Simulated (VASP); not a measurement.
# LaAgSb2: structure and properties in VASP, part 2 of 2

Aim: relax LaAgSb2 with r2SCAN, compute its properties on that cell and hold them against experiment. The start is a computed cell from the Materials Project.

VASP 6.6.1; r2SCAN; plane waves and PAW (La, Ag, Sb).

Still holding for the runs below: The k-mesh is coarse for a metal.

So far. Step 6 (Zone-centre phonons (r2SCAN)): The three acoustic modes lie within 2.0 cm⁻¹ of zero, but 2 optical modes are imaginary, so the cell is a saddle point and not a minimum. By the characters of their eigenvectors the optical modes sort into (cm⁻¹) Raman active: Eg 62i, Eg 54, Bg 89, Eg 92, Bg 100, A1g 107, A1g 123, Eg 150; infrared active: Eu 55, A2u 77, Eu 84, A2u 125, Eu 131, A2u 137. B labels carry no number here, since it depends on the setting of the axes.

## Step 8: Volume scan with r2SCAN (run 2)

The input, INCAR:

```
SYSTEM = LaAgSb2
PREC = Accurate
ENCUT = 400
EDIFF = 1E-06
NELM = 100
ISMEAR = 0
SIGMA = 0.05
LREAL = .FALSE.
ALGO = Normal
METAGGA = R2SCAN
LASPH = .TRUE.
NBANDS = 40
LORBIT = 11
LWAVE = .FALSE.
LCHARG = .FALSE.
KPAR = 4
ISIF = 2
```

The input, POSCAR:

```
LaAgSb2
1.0
    4.3522102592      0.0000000000      0.0000000000
    0.0000000000      4.3522102592      0.0000000000
    0.0000000000      0.0000000000     10.8939527122
La Ag Sb
2 2 4
Direct
    0.0000000000      0.5000000000      0.2623327903
    0.5000000000      0.0000000000      0.7376672097
    0.0000000000      0.0000000000      0.0000000000
    0.5000000000      0.5000000000      0.0000000000
    0.0000000000      0.5000000000      0.8325542166
    0.5000000000      0.0000000000      0.1674457834
    0.0000000000      0.0000000000      0.5000000000
    0.5000000000      0.5000000000      0.5000000000
```

The input, KPOINTS:

```
Automatic mesh
0
Gamma
5 5 2
0 0 0
```

PAW data sets: La, Ag and Sb (PBE family, release 64).

Launch:

```bash
$ mpirun -np 4 vasp_std
```

Elapsed: 68 s, on 4 MPI ranks of Intel Xeon Platinum 8488C (Sapphire Rapids), shared host; peak memory 1.1 GiB; 4.1 min of CPU time.

Numbers from this step:

```yaml
free_energy_toten: -211.6836 eV
energy_at_zero_smearing: -211.6814 eV
fermi_energy: 8.298 eV
pressure: 3.085 GPa
```

Force by atom:

```tsv
atom	x (eV/Å)	y (eV/Å)	z (eV/Å)	size
La1	0.000	0.000	-0.036	0.036
La2	0.000	0.000	0.036	0.036
Ag3	0.000	0.000	0.000	0.000
Ag4	0.000	0.000	0.000	0.000
Sb5	0.000	0.000	-0.141	0.141
Sb6	0.000	0.000	0.141	0.141
Sb7	0.000	0.000	0.000	0.000
Sb8	0.000	0.000	0.000	0.000
```

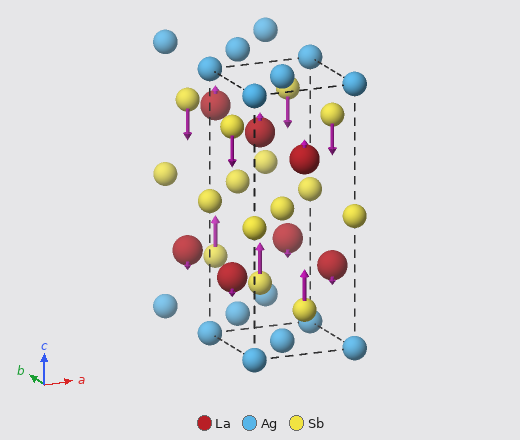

Force as arrows, the longest 0.141 eV/Å. 1×2×1 cells are drawn. Some periodic images of atoms are drawn too.

The pressure falls from 4.90 to 3.08 GPa.

## Step 9: Volume scan with r2SCAN (run 3)

INCAR is that of step 8.

Edit POSCAR of step 8 so:

```diff
@@ -2,5 +2,5 @@
 1.0
-    4.3522102592      0.0000000000      0.0000000000
-    0.0000000000      4.3522102592      0.0000000000
-    0.0000000000      0.0000000000     10.8939527122
+    4.3822264509      0.0000000000      0.0000000000
+    0.0000000000      4.3822264509      0.0000000000
+    0.0000000000      0.0000000000     10.9690857947
 La Ag Sb
```

KPOINTS is that of step 8.

Launch:

```bash
$ mpirun -np 4 vasp_std
```

It took 84 s on 4 MPI ranks; peak memory 1.2 GiB.

The pressure falls from 3.08 to 1.46 GPa.

The run ends at a pressure of 1.46 GPa, with forces up to 0.067 eV/Å.

## Step 10: Volume scan with r2SCAN (run 4)

INCAR is that of step 9.

Edit POSCAR of step 9 so:

```diff
@@ -2,5 +2,5 @@
 1.0
-    4.3822264509      0.0000000000      0.0000000000
-    0.0000000000      4.3822264509      0.0000000000
-    0.0000000000      0.0000000000     10.9690857947
+    4.4118369873      0.0000000000      0.0000000000
+    0.0000000000      4.4118369873      0.0000000000
+    0.0000000000      0.0000000000     11.0432034876
 La Ag Sb
```

KPOINTS is that of step 9.

Launch:

```bash
$ mpirun -np 4 vasp_std
```

The job ended after 76 s (4 MPI ranks; peak memory 1.2 GiB).

The pressure falls from 1.46 to 0.01 GPa.

The run ends at a pressure of 0.01 GPa, with forces up to 0.011 eV/Å.

## Step 11: Volume scan with r2SCAN (run 5)

INCAR is that of step 10.

Edit POSCAR of step 10 so:

```diff
@@ -2,5 +2,5 @@
 1.0
-    4.4118369873      0.0000000000      0.0000000000
-    0.0000000000      4.4118369873      0.0000000000
-    0.0000000000      0.0000000000     11.0432034876
+    4.4410553023      0.0000000000      0.0000000000
+    0.0000000000      4.4410553023      0.0000000000
+    0.0000000000      0.0000000000     11.1163394169
 La Ag Sb
```

KPOINTS is that of step 10.

Launch:

```bash
$ mpirun -np 4 vasp_std
```

The job ended after 83 s (4 MPI ranks; peak memory 1.3 GiB).

The pressure falls from 0.01 to -1.30 GPa.

The run ends at a pressure of -1.30 GPa, with forces up to 0.055 eV/Å.

## Step 12: Volume scan with r2SCAN (run 6)

INCAR is that of step 11.

Edit POSCAR of step 11 so:

```diff
@@ -2,5 +2,5 @@
 1.0
-    4.4410553023      0.0000000000      0.0000000000
-    0.0000000000      4.4410553023      0.0000000000
-    0.0000000000      0.0000000000     11.1163394169
+    4.4698941318      0.0000000000      0.0000000000
+    0.0000000000      4.4698941318      0.0000000000
+    0.0000000000      0.0000000000     11.1885254618
 La Ag Sb
```

KPOINTS is that of step 11.

Launch:

```bash
$ mpirun -np 4 vasp_std
```

Wall time 98 s (4 MPI ranks); peak memory 1.2 GiB.

The pressure falls from -1.30 to -2.46 GPa.

The run ends at a pressure of -2.46 GPa, with forces up to 0.11 eV/Å.

## Step 13: Volume scan with r2SCAN (run 7)

A prediction first. A parabola through the 6 pressures of evenly scaled cells so far, P = 0.00 -69.0 t +163 t² GPa with t = ln(V/V₁) and V₁ the volume at scale 1, gives -3.47 GPa at t = +0.0583.

INCAR is that of step 12.

Edit POSCAR of step 12 so:

```diff
@@ -2,5 +2,5 @@
 1.0
-    4.4698941318      0.0000000000      0.0000000000
-    0.0000000000      4.4698941318      0.0000000000
-    0.0000000000      0.0000000000     11.1885254618
+    4.4983655627      0.0000000000      0.0000000000
+    0.0000000000      4.4983655627      0.0000000000
+    0.0000000000      0.0000000000     11.2597918766
 La Ag Sb
```

KPOINTS is that of step 12.

Launch:

```bash
$ mpirun -np 4 vasp_std
```

The job ended after 2.6 min (4 MPI ranks; peak memory 1.2 GiB; 9.9 min of CPU time).

The pressure falls from -2.46 to -3.59 GPa. The parabola predicted -3.47 GPa, +0.12 GPa off.

## Step 14: Side by side

Times are for 4 MPI ranks of Intel Xeon Platinum 8488C (Sapphire Rapids), shared host. Results by setting:

```tsv
no.	volume scale	energy above the lowest point (meV/atom)	pressure (GPa)	time	memory (GiB)
1	0.94	23.88	4.904	68 s	1.1
2	0.96	10.34	3.085	68 s	1.1
3	0.98	2.62	1.458	84 s	1.2
4	1	0	0.007944	76 s	1.2
5	1.02	1.95	-1.296	83 s	1.3
6	1.04	8.02	-2.460	98 s	1.2
7	1.06	17.88	-3.585	2.6 min	1.2
```

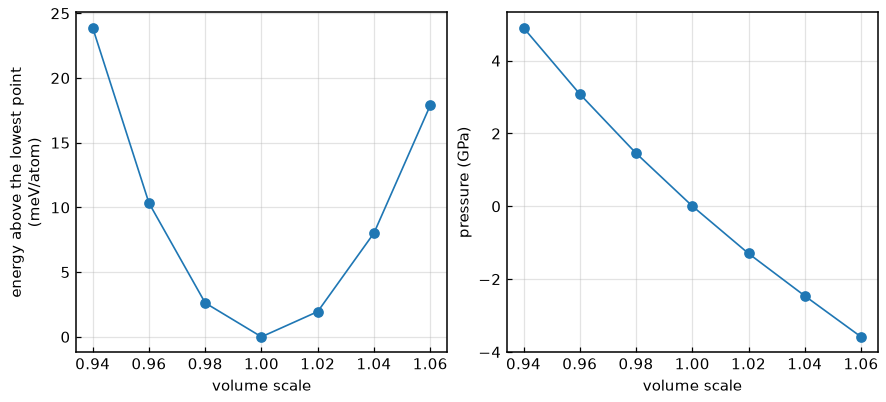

The series as plots.

## Step 15: Fit for r2SCAN

This step: Birch-Murnaghan fit, r2SCAN; plane waves and PAW (VASP 6.6.1).

This step runs nothing: it gathers the runs above.

This step gave:

```
pressure derivative of the bulk modulus : 4.421
r.m.s. error of the fit                 : 2.17e-5 eV/atom
minimum inside the sampled range        : yes
bulk modulus                            : 68.26 GPa
equilibrium volume of the fit           : 26.90 Å³/atom
```

Table of energy above the fitted minimum by volume:

```tsv
volume (Å³/atom)	energy above the fitted minimum (eV/atom)
25.26	0.0239
25.79	0.0104
26.33	0.00265
26.87	3.2e-5
27.41	0.00198
27.94	0.00805
28.48	0.0179
```

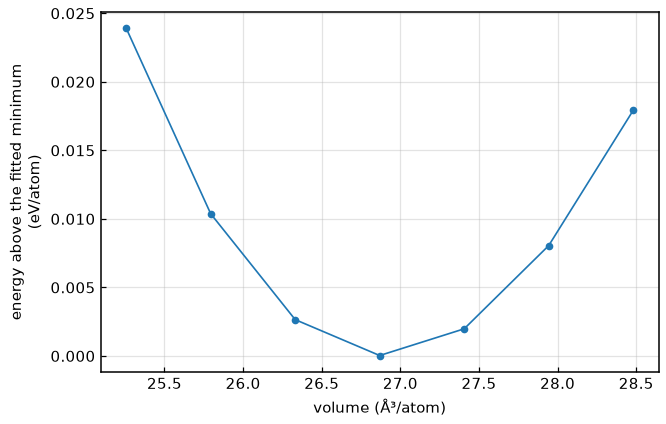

Energy above the fitted minimum, plotted against volume.

The fitted volume lies +0.11 % from the relaxed one. At a finite cutoff and mesh the minimum of the energy and the zero of the stress don't quite coincide, and the relaxation stops at a threshold. The atoms bear forces along the scan, since they were held; freeing them would lower the modulus.

## Step 16: Relaxing the atoms (r2SCAN), changed input

This step: r2SCAN; plane waves and PAW (La, Ag, Sb) (VASP 6.6.1).

With the cell held (ISIF = 2), the atoms move to where the forces vanish. Some settings are moved from the usual, to see what they do.

The input, INCAR:

```
SYSTEM = LaAgSb2
PREC = Accurate
ENCUT = 400
EDIFF = 1E-06
NELM = 100
ISMEAR = -1
SIGMA = 0.1
LREAL = .FALSE.
ALGO = Fast
METAGGA = R2SCAN
LASPH = .TRUE.
NBANDS = 40
LORBIT = 11
LWAVE = .FALSE.
LCHARG = .FALSE.
KPAR = 4
IBRION = 2
NSW = 60
ISIF = 2
EDIFFG = 0.001
```

Edit POSCAR of step 13 so:

```diff
@@ -2,5 +2,5 @@
 1.0
-    4.4983655627      0.0000000000      0.0000000000
-    0.0000000000      4.4983655627      0.0000000000
-    0.0000000000      0.0000000000     11.2597918766
+    4.4118369873      0.0000000000      0.0000000000
+    0.0000000000      4.4118369873      0.0000000000
+    0.0000000000      0.0000000000     11.0432034876
 La Ag Sb
```

KPOINTS is that of step 13.

Launch:

```bash
$ mpirun -np 4 vasp_std
```

The job ended after 9.5 min (4 MPI ranks; peak memory 1.3 GiB).

ALGO acts on the way to self-consistency or on speed; a fully converged result doesn't depend on them, though slow mixing can meet EDIFF with the stress still off.

No atom moved by 0.005 Å in the relaxation.

This step gave:

| Quantity | Value |
| --- | --- |
| free energy (TOTEN) | -211.8109 eV |
| energy at zero smearing | -211.7682 eV |
| Fermi energy | 7.867 eV |
| pressure | 0.02413 GPa |
| SCF cycles over all ionic steps | 84 |

It ends with a largest force of 0.035 eV/Å.

## Step 17: What came out

```json
{
  "relaxed volume": "26.87 Å³/atom",
  "relaxed conventional cell a, b, c": "4.412, 4.412, 11.043 Å",
  "space group after relaxing, within 0.02 Å": "P4/nmm (No. 129)",
  "band gap": "none, a metal",
  "DOS at the Fermi level": "1.60 states/eV/cell",
  "highest zone-centre mode": "150 cm⁻¹",
  "imaginary zone-centre modes": "2, down to 62i cm⁻¹",
  "bulk modulus from the fit": "68.3 GPa",
  "volume from the fit": "26.9 Å³/atom"
}
```

In words: With r2SCAN, LaAgSb2 relaxes to 26.87 Å³/atom in space group P4/nmm (held by the symmetry of the run), comes out as a metal and has a bulk modulus of 68.3 GPa at fixed shape and positions, an upper bound. Band structure (r2SCAN): Of the bands kept, 4 cross the Fermi level on this path. Zone-centre phonons (r2SCAN): The highest mode in this list at Γ, 149.6 cm⁻¹, has its largest share on Sb (64 % of the kinetic energy). 2 modes are imaginary, down to 62.2i cm⁻¹: the energy falls along them. The scan held shape and positions, so its modulus is an upper bound, and a miss against the measured one is not the functional's alone. Spin-orbit coupling is left out, and with elements this heavy it would split and shift bands near the Fermi level. The k-sampling is coarse for a metal, so the Fermi level, pressures and the shape of the cell carry errors. On so coarse a mesh, imaginary modes of a metal may be numerical noise or a true instability. No search among competing phases was made, and a listed structure need not be the one stable at ambient conditions. All values are for a static lattice at zero temperature.

Computed beside measured:

| quantity | measured | r2SCAN | Birch-Murnaghan fit, r2SCAN |
| --- | --- | --- | --- |
| lattice constant a (Å) | 4.3941 | 4.412 (+0.4 %) | - |
| lattice constant c (Å) | 10.868 | 11.043 (+1.6 %) | - |
| bulk modulus (GPa) | 67.5 | - | 68 (+1.1 %) |
| Raman mode, P3, Eg(3) (cm⁻¹) | 99 | 92 (-6.7 %) | - |
| Raman mode, P5, A1g(1), out-of-phase La … (cm⁻¹) | 127 | 123 (-3.2 %) | - |

Measured values from arxiv:2102.04612 (2021) and arxiv:2008.13248 (2020).

**Verdict.** The lattice constant a is off by +0.4 %: good agreement. The lattice constant c is off by +1.6 %: fair agreement. The bulk modulus is off by +1.1 %: good agreement. The Raman mode is off by -6.7 %: fair agreement. The Raman mode is off by -3.2 %: fair agreement. The grades are ours: good and fair within 0.7 and 1.5 % for the lattice constant a, 0.8 and 2 % for the lattice constant c, 5 and 12 % for the bulk modulus and 3 and 7 % for the Raman mode. 1 further measured lines are left out: they lack a usable label, or no computed mode of their label or degeneracy could be paired (by label, or within 15 % without labels). Zero-point motion and thermal expansion (measured at up to 300 K) are not in the computed lattice constants, bulk modulus and Raman mode. As a rule both would widen the computed cell, so the excess over experiment is if anything larger than shown.

[Lines on the potential files, build, host, timing and source positions are cut from VASP's logs without a mark.]

[Logs are printed without paths, hosts, clocks, repeated set-up lines and the standing remarks that a program may print on its own settings, such as how far it seeks lower states.]

[Hosts, paths, dates, database ids (printed as entryN), source tags and the programs' standing remarks are cut or masked in the printed files.]

[A measured line is paired with the nearest computed mode of its activity, which favours agreement.]

[In band tables of VASP the shares of atoms and orbitals are scaled to a sum of 1 inside the atoms' spheres.]
